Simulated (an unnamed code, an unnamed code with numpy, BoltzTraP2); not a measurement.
# How the level of theory moves the band edges of CsH

Which level of theory is worth its cost for the band edges of CsH?

Main program and level: unnamed code; DFT PBEsol, scalar-relativistic, plane waves, PAW, in the first sound run; inputs show where later runs differ.

The database entry behind the starting cell differs from later determinations by our own check (0.1 to 0.3 % short, probably kX units), so it need not match the best structure at ambient conditions.

## 1. Set-up

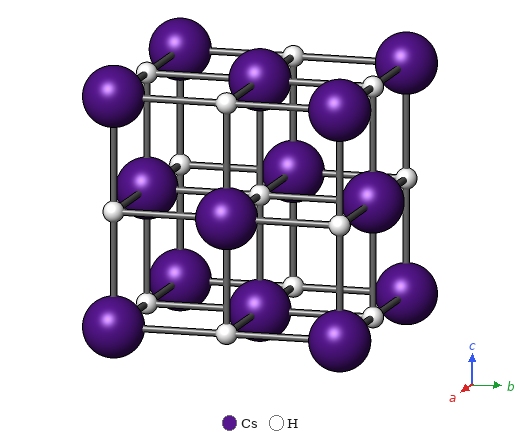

The starting structure, seen slightly off an axis (caesium purple, hydrogen white). This picture shows the conventional cell, with its axes. Some periodic images of atoms are drawn too.

## 2. The cell as tabulated

The cell keeps its given size, so that the results do not carry the functional's error in volume. Symmetry or small forces leave the ions in place.

File input.yaml:

```yaml
crystal:
  lattice:
    - [0.0, 3.188, 3.188]
    - [3.188, 0.0, 3.188]
    - [3.188, 3.188, 0.0]
  atoms:
    - { symbol: Cs, position: [0.0, 0.0, 0.0] }
    - { symbol: H, position: [0.5, 0.5, 0.5] }
kpoints:
  mp_grid: { grid: [8, 8, 8] }
hamiltonian:
  xc: pbesol
scf:
  occupations: { method: gaussian, width: 0.02 }
output:
  forces: true
  stress: true
  eigenvalues: true
  populations: true
  write_density: true
  write_potential: true
  elf: true
  volumetric_format: npy
```

Run with:

```sh
dft run input.yaml --threads 2 --pin off --max-ram 5120MiB --backend cpu --events-out ev --progress --plain --runs-dir out
```

Numbers of over 12 decimals in the logs are rounded to 6 here.

Log:

```text
Engine: dft, x86_64-unknown-linux-gnu
Pseudopotentials: kind: paw
Pseudopotential: Cs, paw, valence charge 9, recommended cutoff 420 eV (normal), Cs.paw
Pseudopotential: H, paw, valence charge 1, recommended cutoff 420 eV (normal), H.paw
Functional definition: PBEsol
  exchange = pbesol_x
  correlation = pbesol_c
Crystal: 2 atoms, lattice volume = 64.801 Å³
[...]
k-point 2: bands = ["-18.1731", "-5.1065", "-4.6968", "-4.6968", "2.2830", "6.7462", "8.3918", "8.3918", "8.9993"]
  k-point 28: bands = ["-18.1085", "-5.1574", "-5.1574", "-4.9687", "2.4959", "7.3155", "7.3155", "8.3094", "11.5372"]
--- Löwdin populations: 2 sites ---
  site symbol       q [e]
     0     Cs      8.3250
     1      H      1.5931
  spilling = 0.008194 (of n_electrons = 10.000000)
[key lines of the parts left out:]
SCF converged after 6 iterations
Free energy (F): -5601.793542 eV
Fermi energy:    4.305766 eV
P = ⅓ Tr σ = -0.5232 GPa (-5.232 kbar)
```

Run time: 0.79 s. Hardware: 2 threads of Intel Xeon Platinum 8375C at 2.90GHz (Ice Lake), shared host; peak memory 0.39 GiB.

This step gave:

| Property | Result |
| --- | --- |
| free energy | -5601.7935 eV |
| pressure | -0.5232 GPa |
| energy per atom | -2800.8968 eV |
| volume per atom | 32.40 Å³ |
| VBM k | 0, 0, -0.5 |
| CBM k | 0, 0, -0.5 |
| gap on the ground-state mesh | 2.146 eV |
| direct gap on the ground-state mesh | 2.146 eV |

At this level the gap is 2.15 eV on the k-mesh of the self-consistent run, which can miss the band edges.

## 3. Effective masses

The curvature is taken from levels at small steps around each extremum, in 13 directions and at two step lengths.

input.yaml, the sections that differ from step 2:

```yaml
scf:
  occupations: { method: gaussian, width: 0.01 }
  n_extra_bands: 8
output:
  eigenvalues: true
  eigenstates:
    kpoints:
      - [0.0, 0.0, -0.5]
      - [0.0, 0.004059088, -0.495940912]
      - [0.004059088, 0.0, -0.495940912]
      - [0.004059088, 0.004059088, -0.5]
      - [0.002870208, 0.002870208, -0.494259583]
      - [-0.002870208, 0.002870208, -0.5]
      - [0.002870208, 0.005740417, -0.497129792]
      - [-0.002870208, 0.0, -0.497129792]
      [... 151 more points cut here ...]
checkpoint:
  read: start.run
  write: ck
  compress: false
  write_wavefunctions: false
  write_every: 100000
# crystal, kpoints, hamiltonian: as in step 2
```

Log:

```text
Warning: checkpoint.read: basis.xc_grid differs: saved 2, current 1 (points along each axis for each point of the dense box; where the key is left out runs that use forces, runs that use the stress, dielectric runs by a finite field, finite-displacement phonons, runs of phonons.displacement_patterns under a GGA or a meta-GGA, phonons by method: dfpt, dielectric runs by the response, runs on support functions, runs on [...]
[...]
--- Band table (eV; the first three rows and the last of 29) ---
  k-point 0: bands = [... 1 lower, -4.6491, -4.6491, -4.6491, 1.4556, 8.3716, 8.3716, 8.3716, 9.0462, ... 4 higher]
  k-point 1: bands = [... 1 lower, -4.7920, -4.6632, -4.6632, 1.6987, 7.8454, 8.4799, 8.4799, 8.8459, ... 4 higher]
  k-point 2: bands = [... 1 lower, -5.1065, -4.6968, -4.6968, 2.2830, 6.7461, 8.3918, 8.3918, 8.9993, ... 4 higher]
  k-point 28: bands = [... 1 lower, -5.1574, -5.1574, -4.9687, 2.4959, 7.3155, 7.3155, 8.3094, 11.5372, ... 4 higher]
[key lines of the parts left out:]
SCF converged after 2 iterations
Free energy (F): -5601.793543 eV
Fermi energy:    4.305768 eV
```

Elapsed: 1.9 s, on 2 threads; peak memory 0.39 GiB; 3.5 s of CPU time.

Numbers from this step:

```yaml
gap: 2.146 eV
least_direct_gap_at_the_extrema: 2.146 eV
```

Principal masses from central differences at 0.008 and 0.03 1/Å; none where several bands meet, where no mass tensor could be fitted or where the gap at the point is too small for a parabola. Band extrema:

```tsv
band	point	k1	k2	k3	valleys in the zone	degeneracy	E - E_VBM (eV)	direct gap there (eV)	m1 (m_e)	m2 (m_e)	m3 (m_e)	DOS mass of one valley (m_e)	conductivity mass (m_e)	non-parabolicity (1/eV)
conduction	L	0	0	-0.5	4	1	2.146	2.146	0.367	0.507	0.507	0.455	0.449	-
conduction	X	0	-0.5	-0.5	3	1	3.058	4.233	0.801	0.801	1.2	0.915	0.9	-
valence	L	0	0	-0.5	4	1	0	2.146	0.468	0.869	0.869	0.707	0.676	-
```

The refined gap is 2.146 eV, within a few meV of the value on the ground-state mesh. Spin–orbit coupling is left out, and with these heavy atoms it can move the edges and change the masses.

## 4. Ground state, r2SCAN

The same cell under r2SCAN, with the cutoff that its files recommend.

This step: DFT r2SCAN, scalar-relativistic, plane waves, PAW (unnamed code).

input.yaml, the sections that differ from step 3:

```yaml
hamiltonian:
  xc: r2scan
scf:
  occupations: { method: gaussian, width: 0.01 }
output:
  forces: true
  stress: true
  eigenvalues: true
  populations: true
  write_density: true
  write_potential: true
  elf: true
  volumetric_format: npy
# crystal, kpoints: as in step 3
# checkpoint: removed
```

Log:

```text
[...]
Crystal: 2 atoms, lattice volume = 64.801 Å³
Basis set: ecut = 500 eV, 1639 PW (Γ), exchange–correlation on 144×144×144 points (64 copies of the dense FFT grid, shifted against one another)
Bands: 9, of which v1, the nominal top of the filled ones, is band 5 counted from 1 (4 counted from 0)
Symmetry: 48 space group operations
[...]
k-points: 29 of 512
[...]
--- Stress (GPa, compression-positive) ---
        0.014431       0.000000       0.000000
        0.000000       0.014431      -0.000000
       -0.000000       0.000000       0.014431
  P = ⅓ Tr σ = 0.0144 GPa (0.144 kbar)
--- Band table (eV; the first three rows and the last of 29) ---
[...]
--- Löwdin populations: 2 sites ---
  site symbol       q [e]
     0     Cs      8.2926
     1      H      1.6371
  spilling = 0.007033 (of n_electrons = 10.000000)
[key lines of the parts left out:]
SCF converged after 6 iterations
Free energy (F): -5702.390688 eV
Fermi energy:    4.397220 eV
```

It took 1.8 s on 2 threads; peak memory 0.58 GiB.

This step gave:

- free energy: -5702.3907 eV
- pressure: 0.01443 GPa
- energy per atom: -2851.1953 eV
- gap on the ground-state mesh: 2.681 eV
- direct gap on the ground-state mesh: 2.681 eV

Against step 2 (now r2SCAN, cutoff 500 eV and smearing width 0.01 eV), the gap on the ground-state mesh goes from 2.15 to 2.68 eV.

## 5. Curvature at the band edges, r2SCAN

The geometry of step 3 again, with the functional and the cutoff changed.

input.yaml, the sections that differ from step 4:

```yaml
scf:
  occupations: { method: gaussian, width: 0.01 }
  n_extra_bands: 8
output:
  eigenvalues: true
  eigenstates:
    kpoints:
      - [0.0, 0.0, -0.5]
      - [0.0, 0.004059088, -0.495940912]
      - [0.004059088, 0.0, -0.495940912]
      - [0.004059088, 0.004059088, -0.5]
      - [0.002870208, 0.002870208, -0.494259583]
      - [-0.002870208, 0.002870208, -0.5]
      - [0.002870208, 0.005740417, -0.497129792]
      - [-0.002870208, 0.0, -0.497129792]
      [... 151 more points cut here ...]
checkpoint:
  read: start.run
  write: ck
  compress: false
  write_wavefunctions: false
  write_every: 100000
# crystal, kpoints, hamiltonian: as in step 4
```

Total energies of two functionals don't compare. The cutoff isn't typed and follows the default for these files.

Log:

```text
[...]
Crystal: 2 atoms, lattice volume = 64.801 Å³
Basis set: ecut = 500 eV, 1639 PW (Γ), exchange–correlation on 144×144×144 points (64 copies of the dense FFT grid, shifted against one another)
Bands: 13, of which v1, the nominal top of the filled ones, is band 5 counted from 1 (4 counted from 0)
Symmetry: 48 space group operations
[...]
k-points: 29 of 512
[...]
--- Band table (eV; the first three rows and the last of 29) ---
  k-point 0: bands = [... 1 lower, -5.0914, -5.0914, -5.0914, 1.4217, 8.7608, 8.7608, 8.7608, 9.4081, ... 4 higher]
  k-point 1: bands = [... 1 lower, -5.2305, -5.1051, -5.1051, 1.6519, 8.1978, 8.8732, 8.8732, 9.2206, ... 4 higher]
  k-point 2: bands = [... 1 lower, -5.5395, -5.1379, -5.1379, 2.2027, 7.0683, 8.8059, 8.8059, 9.3897, ... 4 higher]
  k-point 28: bands = [... 1 lower, -5.5879, -5.5879, -5.4056, 2.3398, 7.6304, 7.6304, 8.8250, 12.0276, ... 4 higher]
[key lines of the parts left out:]
SCF converged after 3 iterations
Free energy (F): -5702.390688 eV
Fermi energy:    4.397222 eV
```

Elapsed: 3.9 s, on 2 threads; peak memory 0.54 GiB.

Numbers from this step:

```
gap                             : 2.681 eV
least direct gap at the extrema : 2.681 eV
```

Principal masses from central differences at 0.008 and 0.03 1/Å; none where several bands meet, where no mass tensor could be fitted or where the gap at the point is too small for a parabola. Band extrema:

```tsv
band	point	k1	k2	k3	valleys in the zone	degeneracy	E - E_VBM (eV)	direct gap there (eV)	m1 (m_e)	m2 (m_e)	m3 (m_e)	DOS mass of one valley (m_e)	conductivity mass (m_e)	non-parabolicity (1/eV)
conduction	L	0	0	-0.5	4	1	2.681	2.681	0.408	0.507	0.507	0.471	0.469	-
conduction	X	0	-0.5	-0.5	3	1	3.516	4.651	0.782	0.782	1.16	0.891	0.877	-
valence	L	0	0	-0.5	4	1	0	2.681	0.565	0.911	0.911	0.777	0.757	-
```

The gap goes from 2.15 eV at the first level to 2.68 eV.

## 6. The levels side by side

This step: a comparison of the levels above (unnamed code with numpy post-processing).

Conductivity masses. Electrons: from the curvature at the edge. Holes: from the curvature at the edge. CPU times add up the ground-state, band and mass runs of each level on shared hosts; where the first level's ground state is a relaxation, they do not compare like with like.

```tsv
level	gap (eV)	VBM	CBM	electron conductivity mass (mₑ)	hole conductivity mass (mₑ)	CPU (s)
PBEsol, PAW	2.146	L	L	0.449	0.676	9
r2SCAN, PAW	2.681	L	L	0.469	0.757	19
```

## 7. Summary of results

| Property | Result |
| --- | --- |
| PBEsol, PAW | gap 2.15 eV, L to L, electron conductivity mass 0.449 mₑ |
| r2SCAN, PAW | gap 2.68 eV, L to L, electron conductivity mass 0.469 mₑ |

The electron mass moves less than the gap (0.45 to 0.47 mₑ), so the choice among these levels matters little for it. Every level here is semilocal, and such functionals tend to give gaps that are too small, so their spread is no measure of the error. All levels share one cell, so the differences come from the level of theory, with the cutoffs and files that go with it.

[Launcher and loader lines and one remark on files are left out of these logs.]

[Logs are printed without paths, hosts, clocks, repeated set-up lines and the standing remarks that a program may print on its own settings, such as how far it seeks lower states.]

[Hosts, paths, dates, database ids (printed as entryN), source tags and the programs' standing remarks are cut or masked in the printed files.]
